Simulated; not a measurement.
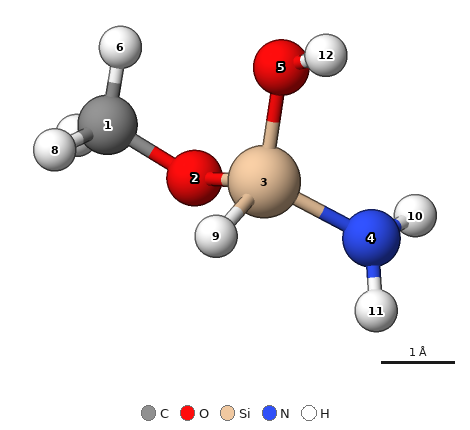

Figure 1. The starting structure (ball-and-stick view, seen at a tilt; atoms are numbered from 1 in the order of the input). Bond lengths as drawn: C–H 1.09 to 1.10 Å, C–O 1.41 Å, H–N 1.01 Å, H–O 0.96 Å, H–Si 1.49 Å, N–Si 1.70 Å and O–Si 1.63 to 1.64 Å.

Molecular dynamics of CH7NO2Si (part 1 of 2)

System: CH7NO2Si, SMILES CO[SiH](N)O.
Method: RKS PBE/6-31G*.

The geometry comes from this level: PBE0-D4/def2-TZVP. Figures and captions count atoms from 1; the log counts them from 0 in places.

Log:
```
Functional definition: PBE
  name "PBE"
  cite "Perdew, Burke & Ernzerhof, Phys. Rev. Lett. 77, 3865 (1996) doi:10.1103/PhysRevLett.77.3865"
  parent pbe
  parameter kappa = 0.804
  parameter beta = 0.06672455060314922
  exchange = pbe_x(kappa = kappa, mu = beta*pi^2/3)
  correlation = pbe_c(beta = beta)
1139 factors; their error is unknown
mean field evaluation 1: about -14587.3637 eV, gradient 9.1e1 eV
mean field evaluation 2: about -14551.4177 eV, gradient 1.6e2 eV
mean field evaluation 4: about -14602.6744 eV, gradient 1.0e1 eV
mean field evaluation 8: about -14602.8757 eV, gradient 1.8e-1 eV
mean field evaluation 16: about -14602.8027 eV, gradient 1.1e-4 eV
mean field -14602.80273402 eV, -536.6431023400 hartree, gradient 5.1e-5 eV, S^2 0.000000; 0 other end points of the search recorded, 0 dependent functions left out
the calculation of the forces begins
reference -14602.80276639 eV, -536.6431035298 hartree; 25, 25 occupied and 68, 68 virtual orbitals, 1139 factors
md step     0: t =     0.00 fs  T =   700.0 K  F+E_penalty+E_count = -14602.80273402 eV  E_kin = 0.904820 eV  conserved = -14601.89791403 eV  (28 SCF iters)
these checks for a lower state are left out or cut short: starts, cluster_reference, orbital_swaps, neighbouring_geometries, increment
1139 factors; their error is unknown
mean field -14602.77750095 eV, -536.6421750417 hartree, gradient 7.3e-6 eV, S^2 0.000000; 0 other end points of the search recorded, 0 dependent functions left out
the calculation of the forces begins
reference -14602.77753343 eV, -536.6421762355 hartree; 25, 25 occupied and 68, 68 virtual orbitals, 1139 factors
md step     1: t =     0.50 fs  T =   680.8 K  F+E_penalty+E_count = -14602.77750095 eV  E_kin = 0.880023 eV  conserved = -14601.89747820 eV  (30 SCF iters)
[... from here on the SCF iterations and repeated set-up lines of each step are left out, up to the last step ...]
md step     2: t =     1.00 fs  T =   644.3 K  F+E_penalty+E_count = -14602.72978829 eV  E_kin = 0.832867 eV  conserved = -14601.89692241 eV  (30 SCF iters)
md step     3: t =     1.50 fs  T =   596.9 K  F+E_penalty+E_count = -14602.66795469 eV  E_kin = 0.771508 eV  conserved = -14601.89645323 eV  (30 SCF iters)
md step     4: t =     2.00 fs  T =   544.1 K  F+E_penalty+E_count = -14602.59938364 eV  E_kin = 0.703252 eV  conserved = -14601.89614700 eV  (29 SCF iters)
md step     5: t =     2.50 fs  T =   489.9 K  F+E_penalty+E_count = -14602.52919978 eV  E_kin = 0.633281 eV  conserved = -14601.89595114 eV  (29 SCF iters)
md step     6: t =     3.00 fs  T =   437.3 K  F+E_penalty+E_count = -14602.46090159 eV  E_kin = 0.565193 eV  conserved = -14601.89576433 eV  (32 SCF iters)
md step     7: t =     3.50 fs  T =   388.6 K  F+E_penalty+E_count = -14602.39775566 eV  E_kin = 0.502309 eV  conserved = -14601.89553284 eV  (32 SCF iters)
md step     8: t =     4.00 fs  T =   346.9 K  F+E_penalty+E_count = -14602.34355832 eV  E_kin = 0.448392 eV  conserved = -14601.89529062 eV  (32 SCF iters)
md step     9: t =     4.50 fs  T =   315.0 K  F+E_penalty+E_count = -14602.30213661 eV  E_kin = 0.407174 eV  conserved = -14601.89513211 eV  (30 SCF iters)
md step    10: t =     5.00 fs  T =   294.8 K  F+E_penalty+E_count = -14602.27596195 eV  E_kin = 0.381034 eV  conserved = -14601.89514953 eV  (31 SCF iters)
md step    11: t =     5.50 fs  T =   286.0 K  F+E_penalty+E_count = -14602.26481027 eV  E_kin = 0.369720 eV  conserved = -14601.89537188 eV  (31 SCF iters)
md step    12: t =     6.00 fs  T =   286.3 K  F+E_penalty+E_count = -14602.26539280 eV  E_kin = 0.370016 eV  conserved = -14601.89572959 eV  (30 SCF iters)
md step    13: t =     6.50 fs  T =   291.5 K  F+E_penalty+E_count = -14602.27248204 eV  E_kin = 0.376856 eV  conserved = -14601.89606175 eV  (32 SCF iters)
md step    14: t =     7.00 fs  T =   298.4 K  F+E_penalty+E_count = -14602.28137155 eV  E_kin = 0.385718 eV  conserved = -14601.89618445 eV  (31 SCF iters)
md step    15: t =     7.50 fs  T =   305.7 K  F+E_penalty+E_count = -14602.29057569 eV  E_kin = 0.395200 eV  conserved = -14601.89601550 eV  (31 SCF iters)
md step    16: t =     8.00 fs  T =   315.6 K  F+E_penalty+E_count = -14602.30291529 eV  E_kin = 0.407998 eV  conserved = -14601.89568015 eV  (31 SCF iters)
md step    17: t =     8.50 fs  T =   331.9 K  F+E_penalty+E_count = -14602.32354603 eV  E_kin = 0.428982 eV  conserved = -14601.89546711 eV  (30 SCF iters)
md step    18: t =     9.00 fs  T =   356.8 K  F+E_penalty+E_count = -14602.35568764 eV  E_kin = 0.461145 eV  conserved = -14601.89560603 eV  (29 SCF iters)
md step    19: t =     9.50 fs  T =   388.7 K  F+E_penalty+E_count = -14602.39727034 eV  E_kin = 0.502458 eV  conserved = -14601.89606205 eV  (31 SCF iters)
md step    20: t =    10.00 fs  T =   422.6 K  F+E_penalty+E_count = -14602.44137768 eV  E_kin = 0.546258 eV  conserved = -14601.89658309 eV  (31 SCF iters)
md step    21: t =    10.50 fs  T =   452.3 K  F+E_penalty+E_count = -14602.47983379 eV  E_kin = 0.584594 eV  conserved = -14601.89694562 eV  (29 SCF iters)
md step    22: t =    11.00 fs  T =   473.0 K  F+E_penalty+E_count = -14602.50653504 eV  E_kin = 0.611401 eV  conserved = -14601.89710723 eV  (31 SCF iters)
md step    23: t =    11.50 fs  T =   482.3 K  F+E_penalty+E_count = -14602.51831217 eV  E_kin = 0.623434 eV  conserved = -14601.89713705 eV  (31 SCF iters)
md step    24: t =    12.00 fs  T =   479.4 K  F+E_penalty+E_count = -14602.51414808 eV  E_kin = 0.619629 eV  conserved = -14601.89707491 eV  (30 SCF iters)
md step    25: t =    12.50 fs  T =   464.7 K  F+E_penalty+E_count = -14602.49466575 eV  E_kin = 0.600628 eV  conserved = -14601.89689580 eV  (31 SCF iters)
md step    26: t =    13.00 fs  T =   440.2 K  F+E_penalty+E_count = -14602.46245223 eV  E_kin = 0.569035 eV  conserved = -14601.89657378 eV  (31 SCF iters)
md step    27: t =    13.50 fs  T =   409.8 K  F+E_penalty+E_count = -14602.42236497 eV  E_kin = 0.529669 eV  conserved = -14601.89614417 eV  (31 SCF iters)
md step    28: t =    14.00 fs  T =   378.3 K  F+E_penalty+E_count = -14602.38096887 eV  E_kin = 0.489002 eV  conserved = -14601.89569626 eV  (31 SCF iters)
md step    29: t =    14.50 fs  T =   351.1 K  F+E_penalty+E_count = -14602.34515773 eV  E_kin = 0.453829 eV  conserved = -14601.89532968 eV  (31 SCF iters)
these checks for a lower state are left out or cut short: starts, cluster_reference, orbital_swaps, neighbouring_geometries, increment
1139 factors; their error is unknown
mean field -14602.32060762 eV, -536.6253845218 hartree, gradient 2.2e-5 eV, S^2 0.000000; 0 other end points of the search recorded, 0 dependent functions left out
the calculation of the forces begins
reference -14602.32064054 eV, -536.6253857314 hartree; 25, 25 occupied and 68, 68 virtual orbitals, 1139 factors
1139 factors; their error is unknown
mean field evaluation 256: about -14602.3966 eV, gradient 1.0e0 eV
mean field -14602.32060762 eV, -536.6253845218 hartree, gradient 2.2e-5 eV, S^2 0.000000; 1 other end points of the search recorded, 0 dependent functions left out
the calculation of the forces begins
reference -14602.32064054 eV, -536.6253857314 hartree; 25, 25 occupied and 68, 68 virtual orbitals, 1139 factors
md step    30: t =    15.00 fs  T =   332.5 K  F+E_penalty+E_count = -14602.32060762 eV  E_kin = 0.429760 eV  conserved = -14601.89511326 eV  (29 SCF iters)
```

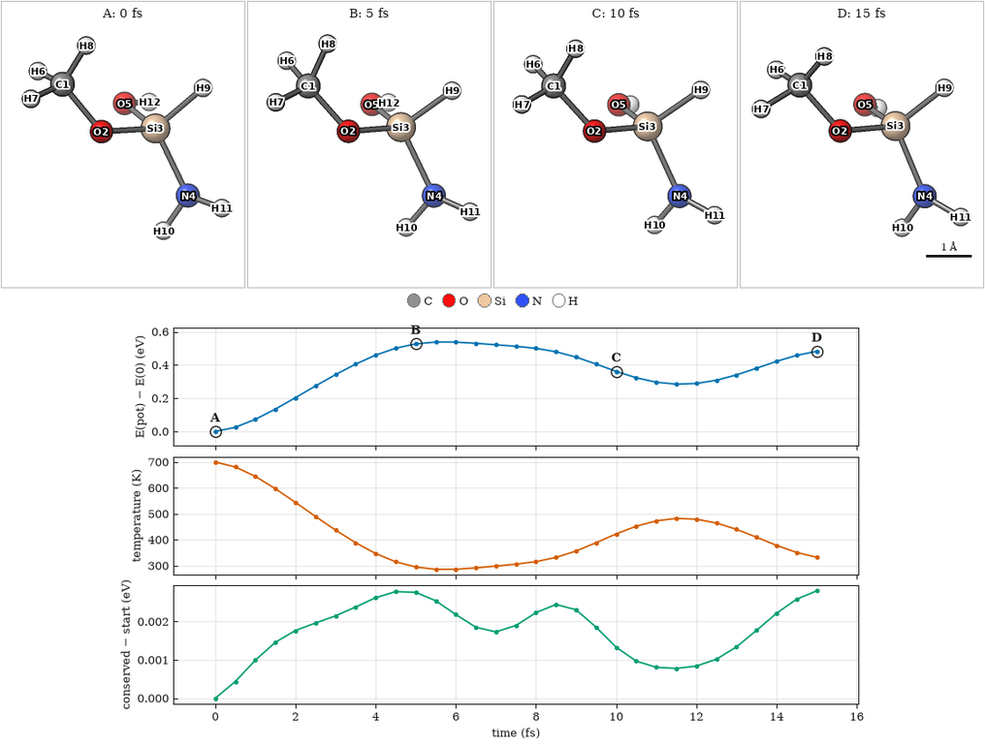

Figure 2. Frames of the molecular dynamics (ball-and-stick, seen at a tilt) above the curves, on which the letters mark them. The trajectory kept here has 31 frames over 15 fs. The temperature starts at 700 K, ranges from 286 to 700 K and averages 399 K over the second half. The potential energy ends 0.482 eV above its first value. The conserved quantity stays within 0.0028 eV. After an unweighted best fit of the last frame on the first, the root-mean-square displacement is 0.19 Å, and H8 has moved furthest (0.35 Å).

```
Total energy: -14602.32064054 eV, -536.6253857314 hartree
Atom 0 at    -1.823396    -0.955497    -0.319130 Å, force    -0.353116     0.676082    -2.667076 eV/Å
Atom 1 at    -0.464031    -0.650316    -0.613535 Å, force     0.343824     0.255449     0.031333 eV/Å
Atom 2 at     0.616341     0.146192     0.377466 Å, force     0.589554     0.084051    -0.721662 eV/Å
Atom 3 at     2.048108     0.389298    -0.548642 Å, force     0.905424     1.162071    -1.024562 eV/Å
Atom 4 at    -0.079104     1.604988     0.751789 Å, force    -0.680775     0.250166     0.069022 eV/Å
Atom 5 at    -2.361555     0.022351    -0.088108 Å, force     0.170552    -1.306272     0.740749 eV/Å
Atom 6 at    -2.311281    -1.268690    -1.349186 Å, force     0.725428     0.177260     1.677047 eV/Å
Atom 7 at    -1.789029    -1.836177     0.339405 Å, force    -0.936200     0.333375     0.530046 eV/Å
Atom 8 at     1.010488    -0.682683     1.543966 Å, force    -0.102153    -0.110051     0.284312 eV/Å
Atom 9 at     2.071470     1.160830    -1.262888 Å, force    -0.213317    -0.903363     0.794968 eV/Å
Atom 10 at     2.936345    -0.131828    -0.615596 Å, force    -0.763588    -0.006217     0.368416 eV/Å
Atom 11 at     0.298075     2.452631     1.054492 Å, force     0.314367    -0.612551    -0.082593 eV/Å
Dipole moment:     0.202799     0.259434     0.060515 e Å
```

Trajectory as extended XYZ (Å, eV, eV/Å), 31 frames, from step=0 to step=30:
```
12
Properties=species:S:1:pos:R:3:forces:R:3 step=0 time_fs=0.0 energy=-14602.80273 temperature=700.0
C    -1.7993   -0.8812   -0.2703   -0.0754   0.0155   0.0701
O    -0.4555   -0.6513   -0.6270   -0.0894  -0.4025  -0.7978
Si    0.6187    0.1372    0.3165    0.3099  -0.1878   0.5199
N     2.0831    0.4498   -0.4896    0.2570   0.2196   0.1666
O    -0.1348    1.5358    0.7369   -0.9557   0.3023  -0.2119
H    -2.3334    0.0595   -0.1067   -0.2256   0.3115   0.0622
H    -2.2813   -1.4237   -1.0857   -0.1970  -0.1992  -0.2854
H    -1.8746   -1.4884    0.6396   -0.0658  -0.2240   0.3284
H     0.9568   -0.6791    1.5110    0.1477  -0.2064   0.2181
H     2.0920    0.9536   -1.3626   -0.0118   0.2634  -0.4893
H     2.8187   -0.2374   -0.4587    0.4122  -0.3930   0.0108
H     0.3864    2.1700    1.2306    0.4940   0.5005   0.4085
12
Properties=species:S:1:pos:R:3:forces:R:3 step=1 time_fs=0.5 energy=-14602.77750 temperature=680.8
C    -1.7967   -0.8819   -0.2737   -0.4864  -0.2396  -0.2934
O    -0.4539   -0.6502   -0.6248   -0.2502  -0.4303  -0.8148
Si    0.6157    0.1379    0.3178    0.6422  -0.1427   0.4989
N     2.0827    0.4467   -0.4919    0.0040   0.1404   0.5364
O    -0.1303    1.5355    0.7370   -1.0790   0.3774  -0.2076
H    -2.3435    0.0476   -0.0773   -0.1451   0.3390  -0.1462
H    -2.2841   -1.4363   -1.1040    0.0485   0.1790   0.1693
H    -1.8899   -1.4851    0.6333    0.0604  -0.4047   0.3952
H     0.9659   -0.6737    1.5049    0.1283  -0.2699   0.3081
H     2.0806    0.9617   -1.3484    0.0455   0.4538  -0.8452
H     2.8238   -0.2296   -0.4625    0.5084  -0.4817  -0.0064
H     0.3724    2.1880    1.2245    0.5233   0.4793   0.4055
12
Properties=species:S:1:pos:R:3:forces:R:3 step=2 time_fs=1.0 energy=-14602.72979 temperature=644.3
C    -1.7942   -0.8827   -0.2773   -0.8830  -0.4331  -0.5498
O    -0.4523   -0.6491   -0.6228   -0.4109  -0.4617  -0.8303
Si    0.6128    0.1387    0.3190    0.9708  -0.1085   0.4887
N     2.0823    0.4436   -0.4941   -0.1810   0.0566   0.8039
O    -0.1259    1.5353    0.7370   -1.1258   0.5516  -0.1295
H    -2.3539    0.0365   -0.0483   -0.0394   0.3280  -0.3611
H    -2.2867   -1.4485   -1.1218    0.2562   0.5118   0.5634
H    -1.9051   -1.4828    0.6279    0.1869  -0.5594   0.4224
H     0.9754   -0.6691    1.4996    0.1053  -0.3236   0.3843
H     2.0693    0.9709   -1.3363    0.0980   0.5912  -1.0934
H     2.8301   -0.2230   -0.4663    0.5443  -0.5109  -0.0286
H     0.3597    2.2072    1.2193    0.4785   0.3580   0.3299
12
Properties=species:S:1:pos:R:3:forces:R:3 step=3 time_fs=1.5 energy=-14602.66796 temperature=596.9
C    -1.7918   -0.8835   -0.2809   -1.2521  -0.5716  -0.6790
O    -0.4508   -0.6481   -0.6209   -0.5672  -0.4955  -0.8447
Si    0.6099    0.1394    0.3203    1.2913  -0.0888   0.4915
N     2.0818    0.4405   -0.4961   -0.2912  -0.0020   0.9281
O    -0.1217    1.5352    0.7370   -1.1155   0.8118   0.0056
H    -2.3645    0.0261   -0.0201    0.0848   0.2885  -0.5773
H    -2.2888   -1.4594   -1.1383    0.4183   0.7866   0.8796
H    -1.9199   -1.4818    0.6235    0.3127  -0.6787   0.4038
H     0.9850   -0.6652    1.4952    0.0779  -0.3644   0.4427
H     2.0582    0.9815   -1.3268    0.1488   0.6424  -1.1936
H     2.8377   -0.2176   -0.4702    0.5118  -0.4777  -0.0550
H     0.3481    2.2272    1.2150    0.3802   0.1493   0.1983
12
Properties=species:S:1:pos:R:3:forces:R:3 step=4 time_fs=2.0 energy=-14602.59938 temperature=544.1
C    -1.7897   -0.8845   -0.2846   -1.5843  -0.6686  -0.6814
O    -0.4494   -0.6472   -0.6191   -0.7146  -0.5303  -0.8584
Si    0.6072    0.1401    0.3217    1.5997  -0.0855   0.5079
N     2.0813    0.4374   -0.4980   -0.3318  -0.0108   0.8948
O    -0.1177    1.5352    0.7370   -1.0740   1.1273   0.1722
H    -2.3749    0.0165    0.0067    0.2184   0.2324  -0.7877
H    -2.2898   -1.4685   -1.1527    0.5339   0.9995   1.1134
H    -1.9339   -1.4824    0.6201    0.4363  -0.7574   0.3392
H     0.9949   -0.6621    1.4918    0.0454  -0.3901   0.4802
H     2.0475    0.9937   -1.3202    0.2017   0.5891  -1.1328
H     2.8466   -0.2133   -0.4742    0.4134  -0.3887  -0.0836
H     0.3374    2.2476    1.2111    0.2560  -0.1170   0.0363
12
Properties=species:S:1:pos:R:3:forces:R:3 step=5 time_fs=2.5 energy=-14602.52920 temperature=489.9
C    -1.7880   -0.8855   -0.2885   -1.8710  -0.7376  -0.5713
O    -0.4481   -0.6463   -0.6174   -0.8494  -0.5642  -0.8711
Si    0.6046    0.1407    0.3231    1.8919  -0.0992   0.5379
N     2.0807    0.4343   -0.4997   -0.3172   0.0406   0.7217
O    -0.1138    1.5353    0.7370   -1.0263   1.4586   0.3429
H    -2.3847    0.0075    0.0316    0.3516   0.1714  -0.9846
H    -2.2896   -1.4752   -1.1645    0.6050   1.1516   1.2662
H    -1.9468   -1.4849    0.6175    0.5555  -0.7949   0.2346
H     1.0049   -0.6601    1.4896    0.0072  -0.3994   0.4953
H     2.0373    1.0073   -1.3162    0.2593   0.4343  -0.9307
H     2.8564   -0.2100   -0.4784    0.2611  -0.2583  -0.1119
H     0.3274    2.2677    1.2074    0.1324  -0.4030  -0.1289
12
Properties=species:S:1:pos:R:3:forces:R:3 step=6 time_fs=3.0 energy=-14602.46090 temperature=437.3
C    -1.7866   -0.8868   -0.2925   -2.1034  -0.7874  -0.3690
O    -0.4470   -0.6456   -0.6159   -0.9685  -0.5956  -0.8823
Si    0.6021    0.1414    0.3245    2.1641  -0.1289   0.5797
N     2.0801    0.4312   -0.5013   -0.2666   0.1471   0.4511
O    -0.1100    1.5357    0.7371   -0.9908   1.7670   0.4944
H    -2.3937   -0.0012    0.0541    0.4750   0.1151  -1.1605
H    -2.2879   -1.4791   -1.1732    0.6340   1.2450   1.3411
H    -1.9584   -1.4892    0.6154    0.6672  -0.7947   0.1007
H     1.0149   -0.6589    1.4886   -0.0366  -0.3921   0.4878
H     2.0277    1.0219   -1.3145    0.3216   0.2015  -0.6316
H     2.8668   -0.2073   -0.4829    0.0739  -0.1056  -0.1372
H     0.3176    2.2869    1.2033    0.0299  -0.6715  -0.2742
12
Properties=species:S:1:pos:R:3:forces:R:3 step=7 time_fs=3.5 energy=-14602.39776 temperature=388.6
C    -1.7856   -0.8881   -0.2966   -2.2720  -0.8204  -0.0958
O    -0.4460   -0.6449   -0.6145   -1.0695  -0.6228  -0.8912
Si    0.5999    0.1421    0.3260    2.4128  -0.1724   0.6307
N     2.0795    0.4281   -0.5028   -0.1991   0.2920   0.1351
O    -0.1065    1.5363    0.7373   -0.9787   2.0194   0.6098
H    -2.4015   -0.0096    0.0739    0.5812   0.0701  -1.3089
H    -2.2847   -1.4800   -1.1787    0.6224   1.2813   1.3400
H    -1.9685   -1.4955    0.6136    0.7677  -0.7628  -0.0493
H     1.0248   -0.6587    1.4888   -0.0855  -0.3689   0.4593
H     2.0188    1.0370   -1.3143    0.3855  -0.0738  -0.2898
H     2.8774   -0.2048   -0.4877   -0.1261   0.0501  -0.1569
H     0.3079    2.3044    1.1985   -0.0388  -0.8918  -0.3832
12
Properties=species:S:1:pos:R:3:forces:R:3 step=8 time_fs=4.0 energy=-14602.34356 temperature=346.9
C    -1.7851   -0.8897   -0.3007   -2.3672  -0.8339   0.2311
O    -0.4451   -0.6443   -0.6132   -1.1508  -0.6442  -0.8969
Si    0.5978    0.1428    0.3276    2.6347  -0.2266   0.6876
N     2.0787    0.4251   -0.5043   -0.1319   0.4551  -0.1784
O    -0.1030    1.5373    0.7375   -0.9947   2.1913   0.6788
H    -2.4080   -0.0178    0.0905    0.6645   0.0407  -1.4246
H    -2.2800   -1.4779   -1.1810    0.5700   1.2605   1.2622
H    -1.9767   -1.5035    0.6117    0.8531  -0.7065  -0.2020
H     1.0345   -0.6594    1.4900   -0.1386  -0.3318   0.4125
H     2.0109    1.0519   -1.3148    0.4466  -0.3547   0.0452
H     2.8878   -0.2023   -0.4929   -0.3180   0.1913  -0.1693
H     0.2982    2.3198    1.1929   -0.0676  -1.0413  -0.4461
12
Properties=species:S:1:pos:R:3:forces:R:3 step=9 time_fs=4.5 energy=-14602.30214 temperature=315.0
C    -1.7850   -0.8914   -0.3047   -2.3796  -0.8219   0.5998
O    -0.4444   -0.6439   -0.6121   -1.2115  -0.6587  -0.8987
Si    0.5960    0.1434    0.3292    2.8270  -0.2879   0.7464
N     2.0780    0.4221   -0.5058   -0.0786   0.6183  -0.4540
O    -0.0997    1.5386    0.7379   -1.0395   2.2662   0.6964
H    -2.4129   -0.0259    0.1038    0.7212   0.0294  -1.5041
H    -2.2740   -1.4728   -1.1803    0.4752   1.1809   1.1040
H    -1.9828   -1.5133    0.6093    0.9196  -0.6332  -0.3459
H     1.0439   -0.6609    1.4923   -0.1946  -0.2831   0.3512
H     2.0041    1.0659   -1.3152    0.4999  -0.6099   0.3367
H     2.8973   -0.1992   -0.4984   -0.4839   0.3048  -0.1733
H     0.2882    2.3327    1.1862   -0.0552  -1.1049  -0.4585
12
Properties=species:S:1:pos:R:3:forces:R:3 step=10 time_fs=5.0 energy=-14602.27596 temperature=294.8
C    -1.7854   -0.8933   -0.3087   -2.3008  -0.7775   1.0040
O    -0.4439   -0.6435   -0.6111   -1.2515  -0.6654  -0.8958
Si    0.5944    0.1440    0.3309    2.9876  -0.3528   0.8030
N     2.0773    0.4193   -0.5074   -0.0493   0.7682  -0.6698
O    -0.0966    1.5402    0.7383   -1.1112   2.2338   0.6616
H    -2.4160   -0.0340    0.1134    0.7487   0.0380  -1.5449
H    -2.2668   -1.4648   -1.1769    0.3357   1.0404   0.8604
H    -1.9868   -1.5246    0.6061    0.9645  -0.5494  -0.4719
H     1.0528   -0.6630    1.4953   -0.2519  -0.2260   0.2799
H     1.9984    1.0785   -1.3148    0.5416  -0.8173   0.5622
H     2.9057   -0.1955   -0.5044   -0.6102   0.3818  -0.1687
H     0.2782    2.3430    1.1783   -0.0032  -1.0738  -0.4198
```

The run behind this (12 atoms in its input) took 34 s of wall time on 4 threads of Arm Neoverse V1. The command was `dft run in.yaml --threads 4 --pin off --events-out ev --progress --plain --max-ram 10444MiB`. The host was shared with other jobs. The program was a development build.
